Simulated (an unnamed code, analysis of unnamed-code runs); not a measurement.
## TiAl2O5 (Cmcm): V_O (site 2), q = +1

Aim: the structure, spin and electronic states of V_O (site 2) in TiAl2O5 (Cmcm) with charge +1. The model is a cell of 128 host atoms with 1 O taken out.

Program: the unnamed code. Level of theory: plane-wave PAW DFT, PBEsol; relaxation and single points of a defect supercell at fixed charge in a uniform background. Results are calculated unless marked as measured.

## Step 1: The starting structure

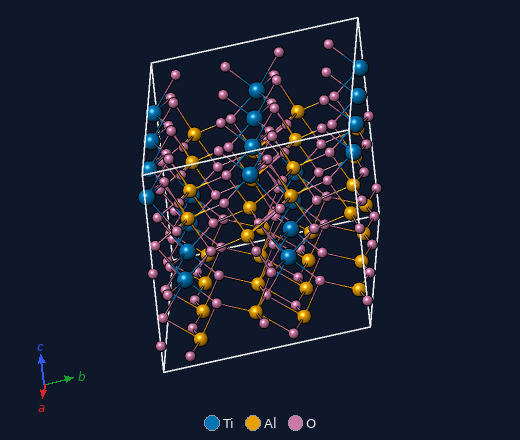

The cell as given, slightly off an axis (titanium blue, aluminium orange, oxygen pink). Bonds to atoms that aren't drawn are left out. Some periodic images of atoms are drawn too.

The cell holds 127 atoms: 16 Ti, 32 Al and 79 O. Cell: a = 14.415 Å, b = 10.030 Å, c = 9.641 Å, α = 90.0°, β = 90.0°, γ = 111.1°. It derives from TiAl2O5 (space group Cmcm). Nearest the centre at fractional (0.547, 0.688, 0.433): Al54 at 1.86 Å, Al86 at 1.86 Å, Al85 at 2.00 Å, Ti81 at 2.13 Å, O57 at 2.50 Å, O89 at 2.50 Å, O94 at 2.55 Å, O61 at 2.56 Å. The cell carries charge +1.

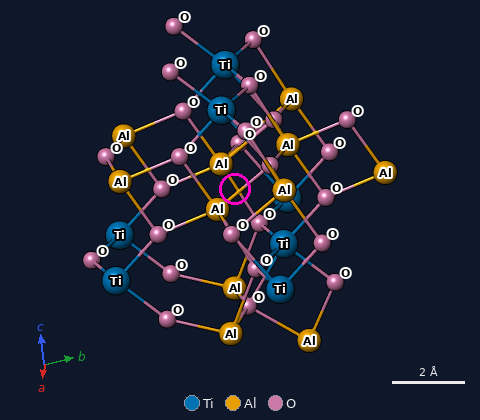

The atoms within 5 Å of the centre. A ring marks the centre wherever it is empty.

Known beforehand: the electronic dielectric constant, (4.04, 4.01, 4.42), and the static one, (10.47, 9.50, 23.16), from a response run on this crystal (DFPT, PBEsol) at that run's own cell.

The cell's shortest repeat is 9.6 Å.

Spin is on, and the cell's moment is fixed at 1 μB.

## Step 2: Relaxing the atoms, PBEsol

Each atom starts 0.03 Å or so off its site in a random direction. Forces are taken at the zone centre alone. The cell holds 1 electron fewer than the neutral one, with a uniform background that keeps it neutral on the whole. The electron count is odd, so at least one spin is unpaired; this run locks the moment at 1 μB.

qp1_M1.relax_smeared/input.yaml reads:

```yaml
crystal:
  lattice:
    - [-3.60384442, 0.0, 0.0]
    - [1.80192221, -4.68023233, 0.0]
    - [0.0, 0.0, 9.64149422]
  atoms:
    - { symbol: Ti, position: [0.31511455, 0.6302291, 0.25] }
    - { symbol: Ti, position: [0.68488545, 0.3697709, 0.75] }
    - { symbol: Al, position: [0.3592375, 0.71847499, 0.94385021] }
    - { symbol: Al, position: [0.6407625, 0.28152501, 0.05614979] }
    - { symbol: Al, position: [0.3592375, 0.71847499, 0.55614979] }
    - { symbol: Al, position: [0.6407625, 0.28152501, 0.44385021] }
    - { symbol: O, position: [0.18764941, 0.37529883, 0.06674334] }
    - { symbol: O, position: [0.81235059, 0.62470117, 0.93325666] }
    - { symbol: O, position: [0.81235059, 0.62470117, 0.56674334] }
    - { symbol: O, position: [0.18764941, 0.37529883, 0.43325666] }
    - { symbol: O, position: [0.4553213, 0.91064261, 0.11760341] }
    - { symbol: O, position: [0.5446787, 0.08935739, 0.88239659] }
    - { symbol: O, position: [0.7357844, 0.47156881, 0.25] }
    - { symbol: O, position: [0.2642156, 0.52843119, 0.75] }
    - { symbol: O, position: [0.4553213, 0.91064261, 0.38239659] }
    - { symbol: O, position: [0.5446787, 0.08935739, 0.61760341] }
  supercell: [4, 2, 1]
  defects: [{ vacancy: 89 }]
total_charge: 1
basis:
  ecutwfc: 420
  xc_grid: 2
hamiltonian:
  xc: pbesol
kpoints:
  mp_grid: { grid: [1, 1, 1] }
magnetization:
  spin_polarized: true
  initial_magnetization: 1
  spin_locking: { lock_magnetization: hard }
scf:
  occupations: { method: fermi_dirac, width: 0.01 }
  max_iter: 100
output:
  forces: true
  charged_corrections: { epsilon: [4.04, 4.01, 4.42], static_epsilon: [10.47, 9.5, 23.16] }
relax:
  f_tol: 0.01
  max_steps: 80
  random_displacement: { amplitude: 0.03, seed: 7 }
checkpoint:
  write: "../qp1_M1.relax_smeared.run"
  compress: false
  write_wavefunctions: true
  write_every: 100000
```

Started as:

```bash
> dft run input.yaml --threads 4 --pin off --max-ram 7536MiB --backend cpu --events-out ev --progress --plain --runs-dir out
```

Numbers of over 12 decimals in the logs are rounded to 6 here.

Output:

```text
[... repeated set-up lines and file paths are left out, and long positions are rounded to six places ...]
Engine: dft, x86_64-unknown-linux-gnu
Pseudopotentials: kind: paw
Pseudopotential: Ti, paw, valence charge 12, recommended cutoff 420 eV (normal), Ti.paw
Pseudopotential: Al, paw, valence charge 3, recommended cutoff 420 eV (normal), Al.paw
Pseudopotential: O, paw, valence charge 6, recommended cutoff 420 eV (normal), O.paw
Functional definition: PBEsol
  exchange = pbesol_x
  correlation = pbesol_c
Crystal: 127 atoms, lattice volume = 1300.971 Å³
Basis set: ecut = 420 eV, 25385 PW (Γ), exchange–correlation on 200×144×144 points (8 copies of the dense FFT grid, shifted against one another)
Bands: 508, of which v1, the nominal top of the filled ones, is band 381 counted from 1 (380 counted from 0)
Symmetry: 1 space group operations
k-points: 1
Non-local potential: Ti, projectors of the file, l = 0: 3, l = 1: 2, l = 2: 3, l = 3: 1
Non-local potential: Al, projectors of the file, l = 0: 2, l = 1: 2, l = 2: 1
Non-local potential: O, projectors of the file, l = 0: 2, l = 1: 2, l = 2: 1
PAW form: soft (Blöchl's): semilocal exchange-correlation on the pseudo side does not see the compensation charge
PAW frozen core: Ti, regenerated for the run's functional, and the local potential with it (the file was generated under x = pbe(κ = 0.804, μ = 0.219515), c = pbe(β = 0.066725))
PAW frozen core: Al, regenerated for the run's functional, and the local potential with it (the file was generated under x = pbe(κ = 0.804, μ = 0.219515), c = pbe(β = 0.066725))
PAW frozen core: O, regenerated for the run's functional, and the local potential with it (the file was generated under x = pbe(κ = 0.804, μ = 0.219515), c = pbe(β = 0.066725))
PAW one-centre angular grid: Ti, 590 points (default); XC on 64 Gauss nodes
PAW one-centre angular grid: Al, 110 points (default); XC on 64 Gauss nodes
PAW one-centre angular grid: O, 110 points (default); XC on 64 Gauss nodes
Initial density: superposition of atomic densities (chi_scale 0.1, normalization cell, long waves kept (reshape's long-wave potential 0.27 eV rms))
Starting moments: Σ|m| = 1 μB on 127 of 127 sites
Initial wavefunctions: pseudopotential atomic-orbital guess
Functional: x = pbesol(κ = 0.804, μ = 0.123457), c = pbesol(β = 0.046)
SCF iter   1: F=—  HF=-100910.376214 eV  |F-HF|=—  |Δ(HF+E_count)|=         —  Δρ=4.60e-2 (↑4.60e-2 ↓4.38e-2)  dr2=1.57e2  dr2_m=4.14e-1  M=1.000 μB ∫|m|=1.055 μB  β_m=0.30  ethr=3.10e-3  ⟨swp⟩=6.0  Hψ=3954  notcnv=0  defer=206
preconditioner: auto → Resta (q_TF=auto, 2.495 Å⁻¹)  ε∞=5.4  [insulator: Δε(μ)=0.168 eV  Ē_g=12.348 eV  σ=0.010 eV  W_gap=1.00  n_scr=328 (ndim 8)  ℏωp=25.9 eV  f_vac=0.000  D(μ)=0.05/eV (n_scr^D=0)  ε∞_Penn≈5.4]
spin=Collinear: Resta preconditioning applied to the charge; magnetization (m = ρ↑ − ρ↓) channel mixes plain (no charge-response kernel on spin).
SCF iter   2: F=—  HF=-100883.309061 eV  |F-HF|=—  |Δ(HF+E_count)|=    2.71e1  Δρ=2.74e-2 (↑2.71e-2 ↓2.74e-2)  dr2=5.22e1  dr2_m=6.41e-2  M=1.000 μB ∫|m|=1.036 μB  β_m=0.45  ethr=3.10e-3  ⟨swp⟩=2.0  Hψ=1924  notcnv=0  defer=232
SCF iter   3: F=—  HF=-100871.831207 eV  |F-HF|=—  |Δ(HF+E_count)|=    1.15e1  Δρ=1.97e-2 (↑1.97e-2 ↓1.87e-2)  dr2=2.37e1  dr2_m=3.12e-2  M=1.000 μB ∫|m|=1.035 μB  β_m=0.42  ethr=3.10e-3  ⟨swp⟩=4.5  Hψ=2753  notcnv=0  defer=246
SCF iter   4: F=—  HF=-100868.807464 eV  |F-HF|=—  |Δ(HF+E_count)|=    3.02e0  Δρ=8.24e-3 (↑8.24e-3 ↓8.22e-3)  dr2=2.55e0  dr2_m=4.00e-3  M=1.000 μB ∫|m|=1.042 μB  β_m=0.54  ethr=3.10e-3  ⟨swp⟩=3.5  Hψ=2325  notcnv=0  defer=246
SCF iter   5: F=—  HF=-100868.701418 eV  |F-HF|=—  |Δ(HF+E_count)|=   1.06e-1  Δρ=4.16e-3 (↑4.16e-3 ↓4.16e-3)  dr2=1.07e0  dr2_m=4.34e-4  M=1.000 μB ∫|m|=1.039 μB  β_m=0.49  ethr=3.35e-4  ⟨swp⟩=4.5  Hψ=2138  notcnv=0  defer=247
SCF iter   6: F=—  HF=-100868.613352 eV  |F-HF|=—  |Δ(HF+E_count)|=   8.81e-2  Δρ=1.31e-3 (↑1.31e-3 ↓1.22e-3)  dr2=1.13e-1  dr2_m=3.42e-4  M=1.000 μB ∫|m|=1.052 μB  β_m=0.61  ethr=1.41e-4  ⟨swp⟩=4.0  Hψ=1213  notcnv=0  defer=247
SCF iter   7: F=—  HF=-100868.662906 eV  |F-HF|=—  |Δ(HF+E_count)|=   4.96e-2  Δρ=5.62e-4 (↑5.62e-4 ↓5.57e-4)  dr2=2.30e-2  dr2_m=2.66e-5  M=1.000 μB ∫|m|=1.039 μB  β_m=0.77  ethr=1.49e-5  ⟨swp⟩=4.0  Hψ=1591  notcnv=0  defer=247
SCF iter   8: F=—  HF=-100868.687086 eV  |F-HF|=—  |Δ(HF+E_count)|=   2.42e-2  Δρ=4.50e-4 (↑4.50e-4 ↓4.40e-4)  dr2=1.20e-2  dr2_m=3.05e-5  M=1.000 μB ∫|m|=1.037 μB  β_m=0.69  ethr=3.02e-6  ⟨swp⟩=3.0  Hψ=1424  notcnv=0  defer=247
SCF iter   9: F=—  HF=-100868.688324 eV  |F-HF|=—  |Δ(HF+E_count)|=   1.24e-3  Δρ=2.09e-4 (↑2.09e-4 ↓1.80e-4)  dr2=2.49e-3  dr2_m=2.26e-5  M=1.000 μB ∫|m|=1.037 μB  β_m=0.71  ethr=1.58e-6  ⟨swp⟩=3.5  Hψ=1506  notcnv=0  defer=247
SCF iter  10: F=—  HF=-100868.689978 eV  |F-HF|=—  |Δ(HF+E_count)|=   1.65e-3  Δρ=1.03e-4 (↑1.03e-4 ↓8.79e-5)  dr2=4.86e-4  dr2_m=7.27e-6  M=1.000 μB ∫|m|=1.037 μB  β_m=0.65  ethr=3.27e-7  ⟨swp⟩=2.0  Hψ=1474  notcnv=0  defer=247
SCF iter  11: F=—  HF=-100868.690035 eV  |F-HF|=—  |Δ(HF+E_count)|=   5.67e-5  Δρ=3.35e-5 (↑3.10e-5 ↓3.35e-5)  dr2=5.07e-5  dr2_m=1.44e-6  M=1.000 μB ∫|m|=1.037 μB  β_m=0.70  ethr=6.39e-8  ⟨swp⟩=2.0  Hψ=1537  notcnv=0  defer=247
SCF iter  12: F=—  HF=-100868.690055 eV  |F-HF|=—  |Δ(HF+E_count)|=   1.98e-5  Δρ=2.43e-5 (↑2.43e-5 ↓2.08e-5)  dr2=2.63e-5  dr2_m=2.45e-7  M=1.000 μB ∫|m|=1.037 μB  β_m=0.64  ethr=6.67e-9  ⟨swp⟩=2.0  Hψ=1530  notcnv=0  defer=247
SCF iter  13: F=-100868.690061 eV  HF=-100868.690060 eV  |F-HF|=9.77e-7  |Δ(HF+E_count)|=   5.13e-6  Δρ=6.46e-6 (↑6.46e-6 ↓6.13e-6)  dr2=2.24e-6  dr2_m=9.74e-9  M=1.000 μB ∫|m|=1.037 μB  ethr=3.29e-10  ⟨swp⟩=2.0  Hψ=3142  notcnv=0
SCF 1 converged in 13 iterations: F = -100868.690061 eV  dr2 = 2.24e-6
  greatest PAW one-centre occupation: 0.999 electrons in one spin orbital (limit 2), on the Ti atom at site 65 (counted from 0), in its partial waves of l = 0
relax step   1: F+E_penalty+E_count = -100868.69006086 eV  Δ(F+E_penalty+E_count) = +0.000e0 eV  max|allowed force component| = 2.664e0 eV/Å  Δτ_max = 0.0000 Å  (13 SCF iters, dr2 threshold 2.50e-6 eV, accepted)
[... the SCF cycles and remarks between the steps are left out from here to the last step ...]
relax step   2: F+E_penalty+E_count = -100870.03465136 eV  Δ(F+E_penalty+E_count) = -1.345e0 eV  max|allowed force component| = 1.348e0 eV/Å  Δτ_max = 0.0823 Å  (6 SCF iters, dr2 threshold 1.00e-4 eV, accepted)
relax step   3: F+E_penalty+E_count = -100870.66929533 eV  Δ(F+E_penalty+E_count) = -6.346e-1 eV  max|allowed force component| = 2.989e-1 eV/Å  Δτ_max = 0.1081 Å  (8 SCF iters, dr2 threshold 1.00e-4 eV, accepted)
relax step   4: F+E_penalty+E_count = -100870.69338976 eV  Δ(F+E_penalty+E_count) = -2.409e-2 eV  max|allowed force component| = 1.220e-1 eV/Å  Δτ_max = 0.0278 Å  (7 SCF iters, dr2 threshold 5.58e-6 eV, accepted)
relax step   5: F+E_penalty+E_count = -100870.69699881 eV  Δ(F+E_penalty+E_count) = -3.609e-3 eV  max|allowed force component| = 2.382e-2 eV/Å  Δτ_max = 0.0115 Å  (7 SCF iters, dr2 threshold 9.31e-7 eV, accepted)
SCF iter   1: F=—  HF=-100870.696154 eV  |F-HF|=—  |Δ(HF+E_count)|=         —  Δρ=7.77e-5 (↑7.77e-5 ↓7.63e-5)  dr2=2.23e-4  dr2_m=2.14e-6  M=1.000 μB ∫|m|=1.067 μB  β_m=0.30  ethr=3.81e-7  ⟨swp⟩=4.0  Hψ=2313  notcnv=0  defer=227
SCF iter   2: F=—  HF=-100870.696149 eV  |F-HF|=—  |Δ(HF+E_count)|=   4.65e-6  Δρ=5.46e-5 (↑5.46e-5 ↓5.34e-5)  dr2=1.08e-4  dr2_m=1.21e-6  M=1.000 μB ∫|m|=1.067 μB  β_m=0.61  ethr=2.93e-8  ⟨swp⟩=1.5  Hψ=1171  notcnv=0  defer=227
SCF iter   3: F=—  HF=-100870.696110 eV  |F-HF|=—  |Δ(HF+E_count)|=   3.89e-5  Δρ=2.15e-5 (↑2.15e-5 ↓2.04e-5)  dr2=2.49e-5  dr2_m=9.75e-8  M=1.000 μB ∫|m|=1.067 μB  β_m=0.54  ethr=1.42e-8  ⟨swp⟩=2.0  Hψ=1511  notcnv=0  defer=227
SCF iter   4: F=—  HF=-100870.697225 eV  |F-HF|=—  |Δ(HF+E_count)|=   1.11e-3  Δρ=5.55e-6 (↑5.55e-6 ↓5.45e-6)  dr2=1.62e-6  dr2_m=5.83e-9  M=1.000 μB ∫|m|=1.067 μB  β_m=0.58  ethr=3.28e-9  ⟨swp⟩=2.0  Hψ=1511  notcnv=0  defer=227
SCF iter   5: F=—  HF=-100870.697225 eV  |F-HF|=—  |Δ(HF+E_count)|=   1.02e-7  Δρ=2.65e-6 (↑2.65e-6 ↓2.64e-6)  dr2=3.52e-7  dr2_m=3.03e-9  M=1.000 μB ∫|m|=1.067 μB  β_m=0.63  ethr=2.13e-10  ⟨swp⟩=2.0  Hψ=1509  notcnv=0  defer=227
iter 6 did not close the SCF: its close was put off for a magnetic moment that had not settled (scf_convergence_deferred on its scf_iter line)
SCF iter   6: F=-100870.697225 eV  HF=-100870.697225 eV  |F-HF|=1.29e-8  |Δ(HF+E_count)|=   1.84e-8  Δρ=1.04e-6 (↑1.04e-6 ↓1.02e-6)  dr2=5.58e-8  dr2_m=9.75e-10  M=1.000 μB ∫|m|=1.067 μB  β_m=0.65  ethr=1.31e-11  ⟨swp⟩=3.5  Hψ=2542  notcnv=0
SCF iter   7: F=-100870.697225 eV  HF=-100870.697225 eV  |F-HF|=8.96e-9  |Δ(HF+E_count)|=   1.20e-8  Δρ=6.11e-7 (↑6.11e-7 ↓5.75e-7)  dr2=1.99e-8  dr2_m=2.50e-10  M=1.000 μB ∫|m|=1.067 μB  ethr=7.34e-12  ⟨swp⟩=1.0  Hψ=2548  notcnv=0
SCF 6 converged in 7 iterations: F = -100870.697225 eV  dr2 = 1.99e-8
relax step   6: F+E_penalty+E_count = -100870.69722495 eV  Δ(F+E_penalty+E_count) = -2.261e-4 eV  max|allowed force component| = 7.396e-3 eV/Å  Δτ_max = 0.0030 Å  (7 SCF iters, accepted)
NSCF: frozen V_eff on 1 k-points
the band table was solved once a step of the walk had ended and its energy, with any forces and stress, was formed, with the checks that follow a solve (4193 applications of the Hamiltonian). They found nothing against the state; [...]
SCF converged after 7 iterations
Stability checked in part: among states of this total moment the steps that led to this state did not find it unstable. No probe was made; neither looks for a lower state of another moment (fixed_total_moment; see scf.lower_state_search)
Magnetization: 1.0000 μB (381.0000 up, 380.0000 down)
Absolute magnetization: 1.0698 μB (∫|ρ↑−ρ↓|, with the PAW one-centre terms)
Spin contamination: 0.0023 ħ² per cell (⟨S²⟩ above its minimum at these occupations)
Per-site moments (μB) at R_I (Å): [(0.00112669, 0.754906), (0.00018827, 0.752530), (2.977991872702938e-5, 0.756664), [... 124 left out ...]
Free energy (F): -100870.697225 eV
Harris-Foulkes:  -100870.697225 eV  (|F-HF|=8.96e-9)
Internal energy: -100870.697225 eV  (E = F + TS)
E sigma→0 (E₀):  -100870.697225 eV
Fermi energy:    9.558174 (↑ 9.558787, ↓ 8.290989) eV
--- Per-component energies (eV) ---
  E_band       = -3758.363965
  E_kinetic    = 19188.136846
  E_local      = -49305.533583  (includes V_loc(G=0)·N_el)
  E_nonlocal   = 4171.083970
  E_hartree    = 19101.823770
  E_xc         = -8648.940074
  E_vxc        = -10378.459271  (∫ρ·V_xc dr)
  E_paw        = -42937.386217  (= ΣΔE_a)
  E_vpaw       = -5637.437934  (= ΣTr[D̂ρ^β])
  E_aug_tail   = 0.198106  (compensation charges beyond the density's cutoff)
  E_ewald      = -42445.710386
  E_core_change = 5.630343  (= ΣΔE_core)
  E_smearing   = -0.000000  (= −TS)
  E_closure    = -0.000000  (closes the sum)
  E_deformation_potential = 16.959090  (in the stress; not in F)
  Σ components = -100870.697225   (vs F -100870.697225, Δ=0.00e0)
--- Forces (eV/Å), atoms counted from 1 ---
  atom   1  Ti     0.00166806     0.00020053     0.00059613
  atom   2  Ti     0.00036801     0.00012416    -0.00071349
  [... 51 atoms left out ...]
  atom  54  Al    -0.00137622    -0.00156398     0.00339099
  [... 2 atoms left out ...]
  atom  57  O     -0.00050194    -0.00222892    -0.00253854
  [... 3 atoms left out ...]
  atom  61  O     -0.00552668     0.00161149     0.00307575
  [... 2 atoms left out ...]
  atom  64  O      0.00002747    -0.00006197    -0.00188963
  [... 16 atoms left out ...]
  atom  81  Ti    -0.00348662    -0.00359412    -0.00552396
  [... 3 atoms left out ...]
  atom  85  Al    -0.00137352    -0.00438850     0.00187242
  atom  86  Al    -0.00739607     0.00229340     0.00144469
  [... 2 atoms left out ...]
  atom  89  O      0.00351587     0.00240693    -0.00164369
  [... 2 atoms left out ...]
  atom  92  O      0.00637293     0.00176522     0.00085129
  [... 1 atom left out ...]
  atom  94  O      0.00297775     0.00011830    -0.00103571
  [... 33 atoms left out ...]
  max |Σ_I F_I| component: 6.48e-5 eV/Å
--- Charged-cell corrections in eV (Makov–Payne, q = +1.000 e, ε = [10.470, 9.500, 23.160]) ---
  F (periodic)     = -100870.697225  (uncorrected; the corrections below are reported, never added to it)
  E_corr1          = +0.119534  (monopole, q²α_M/2ε̄L, of the cell on which ε is isotropic)
  F Makov-Payne    = -100870.577691  (F + E_corr1; no measured alignment; for a localised charge, not one spread in a band: unchecked)
  no potential alignment in this run, which stands beside a crystal: run the host's input off dft write-host-input, and read the two finished runs by dft place-levels (neither reads a slab, a wire or a sheet, whose cell leaves a vacuum)
--- Band table (eV) ---
  k-point 0 ↑: bands = ["-49.2662", "-49.2585", "-49.2294", "-49.2170", [... 500 left out ...] "17.3862", "17.3960", "17.4958", "17.5541"]
  k-point 0 ↓: bands = ["-49.2334", "-49.2232", "-49.2129", "-49.1948", [... 500 left out ...] "17.3989", "17.4096", "17.5544", "17.5869"]
--- Relaxed structure (6 steps of the walk, 6 accepted, 0 SCFs on fresh bases) ---
  F+E_penalty+E_count = -100870.69722495 eV   max|allowed force component| = 7.396e-3 eV/Å
  atoms:
    - { symbol: Ti, position: [0.078730, 0.315263, 0.250188] }
    - { symbol: Ti, position: [0.170765, 0.184160, 0.749597] }
    [... 51 atoms left out ...]
    - { symbol: Al, position: [0.400687, 0.635810, 0.442618] }
    [... 2 atoms left out ...]
    - { symbol: O, position: [0.456845, 0.803080, 0.557374] }
    [... 3 atoms left out ...]
    - { symbol: O, position: [0.436110, 0.730920, 0.261616] }
    [... 2 atoms left out ...]
    - { symbol: O, position: [0.389233, 0.543042, 0.615138] }
    [... 16 atoms left out ...]
    - { symbol: Ti, position: [0.579476, 0.818474, 0.245747] }
    [... 3 atoms left out ...]
    - { symbol: Al, position: [0.592654, 0.871649, 0.568186] }
    - { symbol: Al, position: [0.667436, 0.637615, 0.442502] }
    [... 2 atoms left out ...]
    - { symbol: O, position: [0.695038, 0.804835, 0.557691] }
    [... 2 atoms left out ...]
    - { symbol: O, position: [0.679816, 0.732428, 0.261077] }
    [... 1 atom left out ...]
    - { symbol: O, position: [0.611967, 0.949090, 0.387470] }
    [... 33 atoms left out ...]
```

Run time: 4.6 min. Hardware: 4 threads of Intel Xeon Platinum 8259CL at 2.50GHz (Skylake/Cascade Lake), shared host; peak memory 4.1 GiB.

Relaxation path:

```
step  energy less that of the first step (eV)  largest force component (eV/Å)
   1                                   0.0000                          2.6638
   2                                  -1.3446                          1.3483
   3                                  -1.9792                          0.2989
   4                                  -2.0033                          0.1220
   5                                  -2.0069                          0.0238
   6                                  -2.0072                          0.0074
```

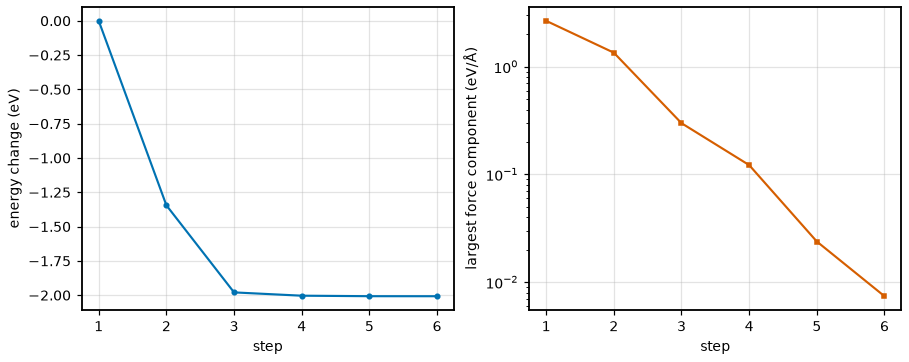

Energy and largest force along the relaxation.

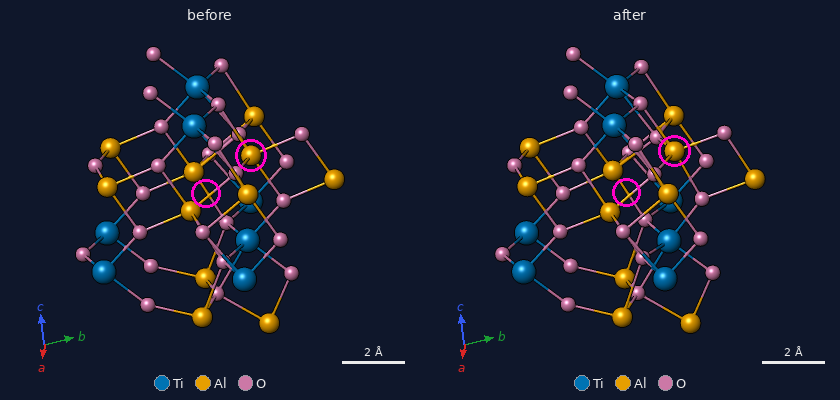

Before and after: the atoms that start within 5 Å of the centre. Al85, which moves most, is ringed if it is among them. A ring with no atom in it marks the empty centre.

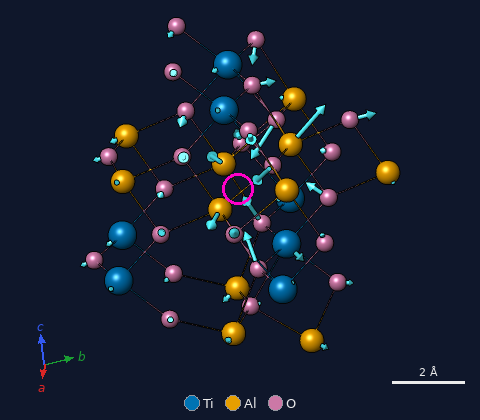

Displacements in the relaxation from the typed sites near the centre, exaggerated; the longest in the cell stands for 0.16 Å. A ring marks the centre wherever it is empty.

The atoms that moved most (Å, from the sites as typed, ahead of the random displacement):

```
atom      dx      dy      dz  length
Al85   0.003  -0.116   0.116   0.164
 O57  -0.088   0.087  -0.091   0.154
 O89   0.088   0.071  -0.088   0.143
 O61  -0.049   0.046   0.112   0.130
Al54   0.118   0.047  -0.012   0.128
Al86  -0.116   0.030  -0.013   0.121
 O92   0.047   0.032   0.106   0.121
Ti66  -0.001  -0.075   0.027   0.079
```

The largest force component ends at 0.0074 eV/Å, within the tolerance of 0.01 eV/Å. The energy fell by 2.01 eV, counted from the randomly displaced start.

The atoms nearest to the centre after the run:

```
atom  distance (Å)
Al86         1.976
Al54         1.983
Al85         2.158
Ti81         2.184
 O57         2.353
 O89         2.362
 O61         2.445
 O92         2.451
 O94         2.487
```

(Continued in part 2 of 2.)

[Logs are printed without paths, hosts, clocks, repeated set-up lines and the standing remarks that a program may print on its own settings, such as how far it seeks lower states.]

[Hosts, paths, dates, database ids (printed as entryN), source tags and the programs' standing remarks are cut or masked in the printed files.]

[A defect's name tells the site on which it was built; relaxed atoms can leave that site.]

[For some hosts the program warned that the k-mesh of the response run may be too coarse for force constants and the static dielectric constant; such warnings are not shown here.]
